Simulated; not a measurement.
# CaPb: a line through a two-coordinate scan

How does the energy of CaPb (P4/mmm, No. 123; 2 atoms in the cell) vary with normal strain along x, at normal strain along y = 2.67 %?

Method: DFT PBEsol, scalar-relativistic, plane waves, PAW.

2 further runs of the same task are left out: 2 set aside as unsound or not needed.

## Step 1: The system as given

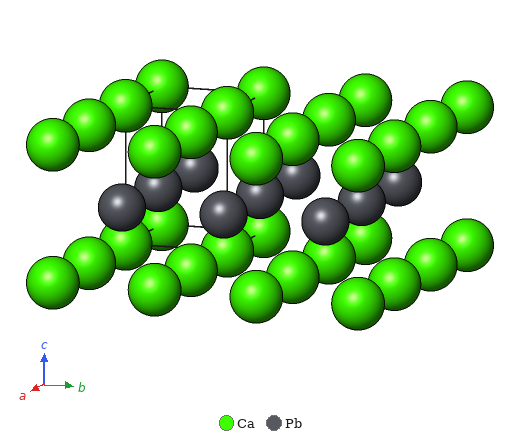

Start, viewed slightly off an axis; calcium green, lead dark grey. 3×3×1 cells are drawn. Atoms on the faces are drawn again on the opposite ones.

Structure file:

```
Ca Pb
1.0
     3.52747    0.00000    0.00000
     0.00000    3.52747    0.00000
     0.00000    0.00000    4.58966
Ca Pb
1 1
Direct
  0.00000 0.00000 0.00000
  0.50000 0.50000 0.50000
```

It goes back to an entry of the Materials Project, which need not be the stable form.

This cell was relaxed beforehand with the same method: volume 28.55 Å³/atom, gap on the mesh none (metal).

## Step 2: What is varied

The energy is mapped over two homogeneous strains (x along [1 0 0], y along [0 1 0], z along [0 0 1] of the conventional cell).

- normal strain along x: 7 values from −4.00 to 4.00 %
- normal strain along y: 7 values from −4.00 to 4.00 %

Nothing else is relaxed (symmetry fixes all fractional coordinates). Energies count from the relaxed crystal. Points are written as (first, second).

## Step 3: Point (−4.00 %, 2.67 %)

Input file input.yaml:

```yaml
crystal:
  lattice:
    - [3.3863699037, 0.0, 0.0]
    - [0.0, 3.6216520626, 0.0]
    - [0.0, 0.0, 4.589658565]
  atoms:
    - { symbol: Ca, position: [0.0, 0.0, 0.0] }
    - { symbol: Pb, position: [0.5, 0.5, 0.5] }
basis:
  ecutwfc: 420
kpoints:
  mp_grid: { grid: [12, 12, 10] }
hamiltonian:
  xc: pbesol
scf:
  occupations: { method: gaussian, width: 0.15 }
output:
  forces: true
  stress: true
  eigenvalues: true
```

Run with:

```
dft run input.yaml --threads 1 --pin off --max-ram 2048MiB --backend cpu --events-out ev --progress --plain --runs-dir out
```

Output:

```text
Warning: RAYON_NUM_THREADS=1 ignored (pool sized by the plan → 1); use --threads N
Engine: dft, aarch64-unknown-linux-gnu
Pseudopotentials: kind: paw
Pseudopotential: Ca, paw, valence charge 10, recommended cutoff 420 eV (normal), Ca.paw
Pseudopotential: Pb, paw, valence charge 14, recommended cutoff 420 eV (normal), Pb.paw
Functional definition: PBEsol
  exchange = pbesol_x
  correlation = pbesol_c
Crystal: 2 atoms, lattice volume = 56.289 Å³
Basis set: ecut = 420 eV, 1113 PW (Γ), exchange–correlation on 48×50×64 points (8 copies of the dense FFT grid, shifted against one another)
Bands: 16, of which v1, the nominal top of the filled ones, is band 12 counted from 1 (11 counted from 0)
Symmetry: 8 space group operations
Space group: Pmmm (ITA 47), of the structure as read, at distance tolerance 3.8e-5 Å
k-points: 294 of 1440
Non-local potential: Ca, projectors of the file, l = 0: 3, l = 1: 2, l = 2: 2
Non-local potential: Pb, projectors of the file, l = 0: 2, l = 1: 2, l = 2: 2, l = 3: 2
PAW form: soft (Blöchl's): semilocal exchange-correlation on the pseudo side does not see the compensation charge
PAW frozen core: Ca, regenerated for the run's functional, and the local potential with it (the file was generated under x = pbe(κ = 0.804, μ = 0.2195149727645171), c = pbe(β = 0.06672455060314922))
PAW frozen core: Pb, regenerated for the run's functional, and the local potential with it (the file was generated under x = pbe(κ = 0.804, μ = 0.2195149727645171), c = pbe(β = 0.06672455060314922))
PAW one-centre angular grid: Ca, 110 points (default); XC on 64 Gauss nodes
PAW one-centre angular grid: Pb, 590 points (default); XC on 64 Gauss nodes
Initial density: superposition of atomic densities (neutral atoms: chi_scale 0, normalization atom), corrected by the library's trained network
Initial wavefunctions: pseudopotential atomic-orbital guess
Functional: x = pbesol(κ = 0.804, μ = 0.12345679012345678), c = pbesol(β = 0.046)
SCF iter   1: F=—  HF=-13549.798528 eV  |F-HF|=—  |Δ(HF+E_count)|=         —  Δρ=3.07e-3  dr2=5.66e-3  ethr=1.77e-3  ⟨swp⟩=7.3  Hψ=29358  notcnv=0
preconditioner: auto → Kerker (q_TF=auto, 2.367 Å⁻¹)  [metal: Δε(μ)=0.014 eV  Ē_g=17.091 eV  σ=0.150 eV  W_gap=0.05  n_scr=14 (ndim 8)  ℏωp=23.2 eV  f_vac=0.000  D(μ)=0.67/eV (n_scr^D=2)]
SCF iter   2: F=—  HF=-13549.797749 eV  |F-HF|=—  |Δ(HF+E_count)|=   7.80e-4  Δρ=1.51e-3  dr2=1.43e-3  ethr=2.36e-5  ⟨swp⟩=2.1  Hψ=9394  notcnv=0
SCF iter   3: F=—  HF=-13549.797328 eV  |F-HF|=—  |Δ(HF+E_count)|=   4.20e-4  Δρ=3.63e-4  dr2=1.23e-4  ethr=5.98e-6  ⟨swp⟩=2.1  Hψ=7734  notcnv=0
SCF iter   4: F=—  HF=-13549.797305 eV  |F-HF|=—  |Δ(HF+E_count)|=   2.29e-5  Δρ=1.09e-4  dr2=1.17e-5  ethr=5.12e-7  ⟨swp⟩=2.1  Hψ=5737  notcnv=0
SCF iter   5: F=—  HF=-13549.797302 eV  |F-HF|=—  |Δ(HF+E_count)|=   3.18e-6  Δρ=3.66e-5  dr2=1.68e-6  ethr=4.87e-8  ⟨swp⟩=2.2  Hψ=5881  notcnv=0
SCF iter   6: F=—  HF=-13549.797302 eV  |F-HF|=—  |Δ(HF+E_count)|=   2.82e-7  Δρ=1.04e-5  dr2=1.66e-7  ethr=7.01e-9  ⟨swp⟩=2.0  Hψ=5433  notcnv=0
SCF iter   7: F=-13549.797302 eV  HF=-13549.797302 eV  |F-HF|=6.52e-9  |Δ(HF+E_count)|=   4.57e-8  Δρ=3.26e-6  dr2=1.06e-8  ethr=4.17e-10  ⟨swp⟩=5.3  Hψ=20285  notcnv=0
SCF 1 converged in 7 iterations: F = -13549.797302 eV  dr2 = 1.06e-8
SCF converged after 7 iterations
Free energy (F): -13549.797302 eV
Harris-Foulkes:  -13549.797302 eV  (|F-HF|=6.52e-9)
Internal energy: -13549.789638 eV  (E = F + TS)
E sigma→0 (E₀):  -13549.793470 eV
Entropy (-TS):   -0.007664 eV (-3.832 meV/atom)
Fermi energy:    9.905337 eV
--- Per-component energies (eV) ---
  E_band       = -167.787320
  E_kinetic    = 570.486235
  E_local      = -1734.228212  (includes V_loc(G=0)·N_el)
  E_nonlocal   = 416.181274
  E_hartree    = 644.181285
  E_xc         = -354.983880
  E_vxc        = -303.522983  (∫ρ·V_xc dr)
  E_paw        = -11095.229435  (= ΣΔE_a)
  E_vpaw       = -405.064491  (= ΣTr[D̂ρ^β])
  E_aug_tail   = 0.000041  (compensation charges beyond the density's cutoff)
  E_ewald      = -1996.377859
  E_core_change = 0.180911  (= ΣΔE_core)
  E_smearing   = -0.007664  (= −TS)
  E_closure    = -0.000000  (closes the sum)
  Σ components = -13549.797302   (vs F -13549.797302, Δ=0.00e0)
--- Forces (eV/Å), atoms counted from 1 ---
  atom   1  Ca     0.00000000     0.00000000     0.00000000
  atom   2  Pb     0.00000000     0.00000000     0.00000000
  max |Σ_I F_I| component: 6.31e-30 eV/Å
--- Stress (GPa, compression-positive) ---
        3.552973       0.000000       0.000000
        0.000000      -1.548673       0.000000
        0.000000       0.000000      -0.067566
  P = ⅓ Tr σ = 0.6456 GPa (6.456 kbar)
--- Band table (eV; the first three rows and the last of 294) ---
  k-point 0: bands = ["-31.3381", "-12.4243", "-12.3729", "-12.3368", "-6.8351", "-6.6308", "-6.5625", "-6.5401", "-6.5260", "-0.2681", "9.1804", "9.8208", "11.0460", "12.7401", "13.6490", "13.9569"]
  k-point 1: bands = ["-31.3381", "-12.4271", "-12.3731", "-12.3369", "-6.8348", "-6.6286", "-6.5619", "-6.5400", "-6.5257", "-0.2183", "8.3074", "10.6373", "11.0577", "12.4672", "13.5932", "14.0227"]
  k-point 2: bands = ["-31.3379", "-12.4345", "-12.3736", "-12.3372", "-6.8343", "-6.6229", "-6.5604", "-6.5399", "-6.5250", "-0.0805", "7.2647", "11.0572", "11.5217", "12.0669", "13.1546", "14.5595"]
  k-point 293: bands = ["-31.2942", "-12.6320", "-12.5100", "-12.3860", "-6.7265", "-6.6428", "-6.6094", "-6.4651", "-6.3959", "3.5961", "7.5453", "7.8217", "8.1772", "13.3217", "13.4750", "13.5222"]
```

Wall time 13 s (1 thread of Arm Neoverse V1, shared host); peak memory 0.48 GiB.

That is 16.1 meV/atom from the zero.

## Step 4: The run at (−1.33 %, 2.67 %)

Changes to input.yaml since step 3:

```diff
@@ -2,3 +2,3 @@
   lattice:
-    - [3.3863699037, 0.0, 0.0]
+    - [3.4805533167, 0.0, 0.0]
     - [0.0, 3.6216520626, 0.0]
```

Run with:

```
dft run input.yaml --threads 1 --pin off --max-ram 2048MiB --backend cpu --events-out ev --progress --plain --runs-dir out
```

Output:

```text
Warning: RAYON_NUM_THREADS=1 ignored (pool sized by the plan → 1); use --threads N
Engine: dft, aarch64-unknown-linux-gnu
Pseudopotentials: kind: paw
Pseudopotential: Ca, paw, valence charge 10, recommended cutoff 420 eV (normal), Ca.paw
Pseudopotential: Pb, paw, valence charge 14, recommended cutoff 420 eV (normal), Pb.paw
Functional definition: PBEsol
  exchange = pbesol_x
  correlation = pbesol_c
Crystal: 2 atoms, lattice volume = 57.854 Å³
Basis set: ecut = 420 eV, 1141 PW (Γ), exchange–correlation on 48×50×64 points (8 copies of the dense FFT grid, shifted against one another)
Bands: 16, of which v1, the nominal top of the filled ones, is band 12 counted from 1 (11 counted from 0)
Symmetry: 8 space group operations
Space group: Pmmm (ITA 47), of the structure as read, at distance tolerance 3.9e-5 Å
k-points: 294 of 1440
Non-local potential: Ca, projectors of the file, l = 0: 3, l = 1: 2, l = 2: 2
Non-local potential: Pb, projectors of the file, l = 0: 2, l = 1: 2, l = 2: 2, l = 3: 2
PAW form: soft (Blöchl's): semilocal exchange-correlation on the pseudo side does not see the compensation charge
PAW frozen core: Ca, regenerated for the run's functional, and the local potential with it (the file was generated under x = pbe(κ = 0.804, μ = 0.2195149727645171), c = pbe(β = 0.06672455060314922))
PAW frozen core: Pb, regenerated for the run's functional, and the local potential with it (the file was generated under x = pbe(κ = 0.804, μ = 0.2195149727645171), c = pbe(β = 0.06672455060314922))
PAW one-centre angular grid: Ca, 110 points (default); XC on 64 Gauss nodes
PAW one-centre angular grid: Pb, 590 points (default); XC on 64 Gauss nodes
Initial density: superposition of atomic densities (neutral atoms: chi_scale 0, normalization atom), corrected by the library's trained network
Initial wavefunctions: pseudopotential atomic-orbital guess
Functional: x = pbesol(κ = 0.804, μ = 0.12345679012345678), c = pbesol(β = 0.046)
SCF iter   1: F=—  HF=-13549.819704 eV  |F-HF|=—  |Δ(HF+E_count)|=         —  Δρ=2.88e-3  dr2=4.77e-3  ethr=1.77e-3  ⟨swp⟩=7.3  Hψ=29208  notcnv=0
preconditioner: auto → Kerker (q_TF=auto, 2.356 Å⁻¹)  [metal: Δε(μ)=0.026 eV  Ē_g=17.035 eV  σ=0.150 eV  W_gap=0.10  n_scr=14 (ndim 8)  ℏωp=22.9 eV  f_vac=0.000  D(μ)=0.68/eV (n_scr^D=2)]
SCF iter   2: F=—  HF=-13549.819122 eV  |F-HF|=—  |Δ(HF+E_count)|=   5.82e-4  Δρ=1.40e-3  dr2=1.28e-3  ethr=1.99e-5  ⟨swp⟩=2.4  Hψ=10054  notcnv=0
SCF iter   3: F=—  HF=-13549.818735 eV  |F-HF|=—  |Δ(HF+E_count)|=   3.86e-4  Δρ=3.52e-4  dr2=1.37e-4  ethr=5.32e-6  ⟨swp⟩=2.1  Hψ=7719  notcnv=0
SCF iter   4: F=—  HF=-13549.818705 eV  |F-HF|=—  |Δ(HF+E_count)|=   3.01e-5  Δρ=1.13e-4  dr2=1.74e-5  ethr=5.72e-7  ⟨swp⟩=2.2  Hψ=6035  notcnv=0
SCF iter   5: F=—  HF=-13549.818693 eV  |F-HF|=—  |Δ(HF+E_count)|=   1.20e-5  Δρ=4.20e-5  dr2=2.76e-6  ethr=7.24e-8  ⟨swp⟩=2.0  Hψ=5160  notcnv=0
SCF iter   6: F=—  HF=-13549.818693 eV  |F-HF|=—  |Δ(HF+E_count)|=   6.47e-7  Δρ=1.28e-5  dr2=2.67e-7  ethr=1.15e-8  ⟨swp⟩=2.0  Hψ=5454  notcnv=0
SCF iter   7: F=-13549.818693 eV  HF=-13549.818693 eV  |F-HF|=1.00e-8  |Δ(HF+E_count)|=   7.24e-8  Δρ=3.76e-6  dr2=1.69e-8  ethr=4.17e-10  ⟨swp⟩=5.5  Hψ=20132  notcnv=0
SCF 1 converged in 7 iterations: F = -13549.818693 eV  dr2 = 1.69e-8
SCF converged after 7 iterations
Free energy (F): -13549.818693 eV
Harris-Foulkes:  -13549.818693 eV  (|F-HF|=1.00e-8)
Internal energy: -13549.810955 eV  (E = F + TS)
E sigma→0 (E₀):  -13549.814824 eV
Entropy (-TS):   -0.007737 eV (-3.869 meV/atom)
Fermi energy:    9.578200 eV
--- Per-component energies (eV) ---
  E_band       = -176.012265
  E_kinetic    = 569.624146
  E_local      = -1760.268462  (includes V_loc(G=0)·N_el)
  E_nonlocal   = 416.116059
  E_hartree    = 653.223049
  E_xc         = -354.647310
  E_vxc        = -303.066654  (∫ρ·V_xc dr)
  E_paw        = -11095.101963  (= ΣΔE_a)
  E_vpaw       = -404.861459  (= ΣTr[D̂ρ^β])
  E_aug_tail   = 0.000042  (compensation charges beyond the density's cutoff)
  E_ewald      = -1978.937428
  E_core_change = 0.180911  (= ΣΔE_core)
  E_smearing   = -0.007737  (= −TS)
  E_closure    = 0.000000  (closes the sum)
  Σ components = -13549.818693   (vs F -13549.818693, Δ=0.00e0)
--- Forces (eV/Å), atoms counted from 1 ---
  atom   1  Ca     0.00000000     0.00000000     0.00000000
  atom   2  Pb    -0.00000000     0.00000000     0.00000000
  max |Σ_I F_I| component: 6.11e-30 eV/Å
--- Stress (GPa, compression-positive) ---
        0.916852       0.000000       0.000000
        0.000000      -1.761896       0.000000
        0.000000       0.000000      -0.490026
  P = ⅓ Tr σ = -0.4450 GPa (-4.450 kbar)
--- Band table (eV; the first three rows and the last of 294) ---
  k-point 0: bands = ["-31.7273", "-12.8093", "-12.7620", "-12.7440", "-7.1332", "-6.9546", "-6.8913", "-6.8878", "-6.8722", "-0.4692", "8.9456", "9.5584", "10.7411", "12.5233", "13.3216", "13.4065"]
  k-point 1: bands = ["-31.7272", "-12.8119", "-12.7622", "-12.7441", "-7.1330", "-6.9524", "-6.8909", "-6.8878", "-6.8720", "-0.4202", "8.0587", "10.3904", "10.7506", "12.2428", "12.9232", "13.6973"]
  k-point 2: bands = ["-31.7271", "-12.8187", "-12.7625", "-12.7443", "-7.1325", "-6.9467", "-6.8899", "-6.8876", "-6.8713", "-0.2847", "7.0131", "10.7631", "11.2590", "11.8473", "12.4872", "14.0940"]
  k-point 293: bands = ["-31.6920", "-12.9701", "-12.9056", "-12.7798", "-7.0466", "-6.9610", "-6.9437", "-6.8004", "-6.7606", "3.1453", "7.3223", "7.4820", "7.8808", "12.8882", "13.0056", "13.0222"]
```

Wall time 13 s (1 thread of Arm Neoverse V1, shared host); peak memory 0.48 GiB.

Energy on the map's scale: 5.4 meV/atom.

## Step 5: Changed: lower_state_search off, chi_scale 0.1

Changes to input.yaml since step 4:

```diff
@@ -16,5 +16,7 @@
   occupations: { method: gaussian, width: 0.15 }
+  lower_state_search: "off"
+  initial_density: { chi_scale: 0.1 }
 output:
   forces: true
+  eigenvalues: true
   stress: true
-  eigenvalues: true
```

Run with:

```
dft run input.yaml --threads 1 --pin off --max-ram 2048MiB --backend cpu --events-out ev --progress --plain --runs-dir out
```

Output:

```text
Warning: RAYON_NUM_THREADS=1 ignored (pool sized by the plan → 1); use --threads N
Engine: dft, aarch64-unknown-linux-gnu
Pseudopotentials: kind: paw
Pseudopotential: Ca, paw, valence charge 10, recommended cutoff 420 eV (normal), Ca.paw
Pseudopotential: Pb, paw, valence charge 14, recommended cutoff 420 eV (normal), Pb.paw
Functional definition: PBEsol
  exchange = pbesol_x
  correlation = pbesol_c
Crystal: 2 atoms, lattice volume = 57.854 Å³
Basis set: ecut = 420 eV, 1141 PW (Γ), exchange–correlation on 48×50×64 points (8 copies of the dense FFT grid, shifted against one another)
Bands: 16, of which v1, the nominal top of the filled ones, is band 12 counted from 1 (11 counted from 0)
Symmetry: 8 space group operations
Space group: Pmmm (ITA 47), of the structure as read, at distance tolerance 3.9e-5 Å
k-points: 294 of 1440
Non-local potential: Ca, projectors of the file, l = 0: 3, l = 1: 2, l = 2: 2
Non-local potential: Pb, projectors of the file, l = 0: 2, l = 1: 2, l = 2: 2, l = 3: 2
PAW form: soft (Blöchl's): semilocal exchange-correlation on the pseudo side does not see the compensation charge
PAW frozen core: Ca, regenerated for the run's functional, and the local potential with it (the file was generated under x = pbe(κ = 0.804, μ = 0.2195149727645171), c = pbe(β = 0.06672455060314922))
PAW frozen core: Pb, regenerated for the run's functional, and the local potential with it (the file was generated under x = pbe(κ = 0.804, μ = 0.2195149727645171), c = pbe(β = 0.06672455060314922))
PAW one-centre angular grid: Ca, 110 points (default); XC on 64 Gauss nodes
PAW one-centre angular grid: Pb, 590 points (default); XC on 64 Gauss nodes
Initial density: superposition of atomic densities (chi_scale 0.1, normalization cell, long waves kept (reshape's long-wave potential 0.00 eV rms))
Initial wavefunctions: pseudopotential atomic-orbital guess
Functional: x = pbesol(κ = 0.804, μ = 0.12345679012345678), c = pbesol(β = 0.046)
SCF iter   1: F=—  HF=-13551.731307 eV  |F-HF|=—  |Δ(HF+E_count)|=         —  Δρ=6.62e-2  dr2=6.76e0  ethr=3.10e-3  ⟨swp⟩=7.7  Hψ=30068  notcnv=0
preconditioner: auto → Kerker (q_TF=auto, 2.356 Å⁻¹)  [metal: Δε(μ)=0.002 eV  Ē_g=10.982 eV  σ=0.150 eV  W_gap=0.01  n_scr=14 (ndim 8)  ℏωp=19.5 eV  f_vac=0.000  D(μ)=2.37/eV (n_scr^D=18)]
SCF iter   2: F=—  HF=-13550.178165 eV  |F-HF|=—  |Δ(HF+E_count)|=    1.55e0  Δρ=2.60e-2  dr2=1.16e0  ethr=3.10e-3  ⟨swp⟩=3.0  Hψ=12283  notcnv=0
SCF iter   3: F=—  HF=-13549.858598 eV  |F-HF|=—  |Δ(HF+E_count)|=   3.20e-1  Δρ=9.82e-3  dr2=1.38e-1  ethr=3.10e-3  ⟨swp⟩=3.9  Hψ=9234  notcnv=0
SCF iter   4: F=—  HF=-13549.818963 eV  |F-HF|=—  |Δ(HF+E_count)|=   3.96e-2  Δρ=1.71e-3  dr2=1.93e-3  ethr=5.73e-4  ⟨swp⟩=2.3  Hψ=8190  notcnv=0  defer=7
SCF iter   5: F=—  HF=-13549.818720 eV  |F-HF|=—  |Δ(HF+E_count)|=   2.43e-4  Δρ=6.48e-4  dr2=3.68e-4  ethr=8.06e-6  ⟨swp⟩=2.1  Hψ=8376  notcnv=0  defer=7
SCF iter   6: F=—  HF=-13549.818719 eV  |F-HF|=—  |Δ(HF+E_count)|=   3.94e-7  Δρ=1.97e-4  dr2=6.09e-5  ethr=1.53e-6  ⟨swp⟩=2.0  Hψ=8235  notcnv=0  defer=7
SCF iter   7: F=—  HF=-13549.818693 eV  |F-HF|=—  |Δ(HF+E_count)|=   2.63e-5  Δρ=5.00e-5  dr2=2.07e-6  ethr=2.54e-7  ⟨swp⟩=2.6  Hψ=6935  notcnv=0  defer=7
SCF iter   8: F=—  HF=-13549.818692 eV  |F-HF|=—  |Δ(HF+E_count)|=   3.35e-7  Δρ=1.30e-5  dr2=1.32e-7  ethr=8.62e-9  ⟨swp⟩=2.1  Hψ=6989  notcnv=0  defer=7
SCF iter   9: F=-13549.818693 eV  HF=-13549.818693 eV  |F-HF|=1.78e-9  |Δ(HF+E_count)|=   1.18e-8  Δρ=3.12e-6  dr2=6.55e-9  ethr=4.17e-10  ⟨swp⟩=5.9  Hψ=23848  notcnv=0
SCF 1 converged in 9 iterations: F = -13549.818693 eV  dr2 = 6.55e-9
SCF converged after 9 iterations
Free energy (F): -13549.818693 eV
Harris-Foulkes:  -13549.818693 eV  (|F-HF|=1.78e-9)
Internal energy: -13549.810955 eV  (E = F + TS)
E sigma→0 (E₀):  -13549.814824 eV
Entropy (-TS):   -0.007737 eV (-3.869 meV/atom)
Fermi energy:    9.578216 eV
--- Per-component energies (eV) ---
  E_band       = -176.010061
  E_kinetic    = 569.623809
  E_local      = -1760.266017  (includes V_loc(G=0)·N_el)
  E_nonlocal   = 416.114934
  E_hartree    = 653.221396
  E_xc         = -354.647359
  E_vxc        = -303.066734  (∫ρ·V_xc dr)
  E_paw        = -11095.101243  (= ΣΔE_a)
  E_vpaw       = -404.861252  (= ΣTr[D̂ρ^β])
  E_aug_tail   = 0.000042  (compensation charges beyond the density's cutoff)
  E_ewald      = -1978.937428
  E_core_change = 0.180911  (= ΣΔE_core)
  E_smearing   = -0.007737  (= −TS)
  E_closure    = 0.000000  (closes the sum)
  Σ components = -13549.818693   (vs F -13549.818693, Δ=0.00e0)
--- Forces (eV/Å), atoms counted from 1 ---
  atom   1  Ca     0.00000000     0.00000000     0.00000000
  atom   2  Pb    -0.00000000     0.00000000     0.00000000
  max |Σ_I F_I| component: 6.31e-30 eV/Å
--- Stress (GPa, compression-positive) ---
        0.916967       0.000000       0.000000
        0.000000      -1.761780       0.000000
        0.000000       0.000000      -0.490024
  P = ⅓ Tr σ = -0.4449 GPa (-4.449 kbar)
--- Band table (eV; the first three rows and the last of 294) ---
  k-point 0: bands = ["-31.7271", "-12.8091", "-12.7619", "-12.7439", "-7.1331", "-6.9545", "-6.8912", "-6.8877", "-6.8721", "-0.4692", "8.9456", "9.5585", "10.7412", "12.5233", "13.3217", "13.4065"]
  k-point 1: bands = ["-31.7271", "-12.8117", "-12.7620", "-12.7440", "-7.1329", "-6.9523", "-6.8908", "-6.8877", "-6.8719", "-0.4202", "8.0587", "10.3905", "10.7507", "12.2428", "12.9232", "13.6973"]
  k-point 2: bands = ["-31.7269", "-12.8186", "-12.7623", "-12.7442", "-7.1325", "-6.9466", "-6.8898", "-6.8875", "-6.8712", "-0.2847", "7.0131", "10.7632", "11.2590", "11.8473", "12.4873", "14.0942"]
  k-point 293: bands = ["-31.6918", "-12.9699", "-12.9054", "-12.7796", "-7.0465", "-6.9609", "-6.9436", "-6.8003", "-6.7605", "3.1453", "7.3223", "7.4820", "7.8809", "12.8882", "13.0056", "13.0222"]
```

Run time: 17 s. Hardware: 1 thread of Arm Neoverse V1, shared host; peak memory 0.47 GiB.

```tsv
run	ending	energy change	pressure (GPa)	gap (eV)	force (eV/Å)	cycles	time
step 4	converged	0	-0.4	0.00	0.00	7	13 s
variant	converged	0.0 meV/atom	-0.4	0.00	0.00	9	17 s
```

The changed input (search for lower states and start) leaves the energy the same to the digits printed. Cost: 9 SCF cycles against 7.

(Continued in part 2 of 2.)
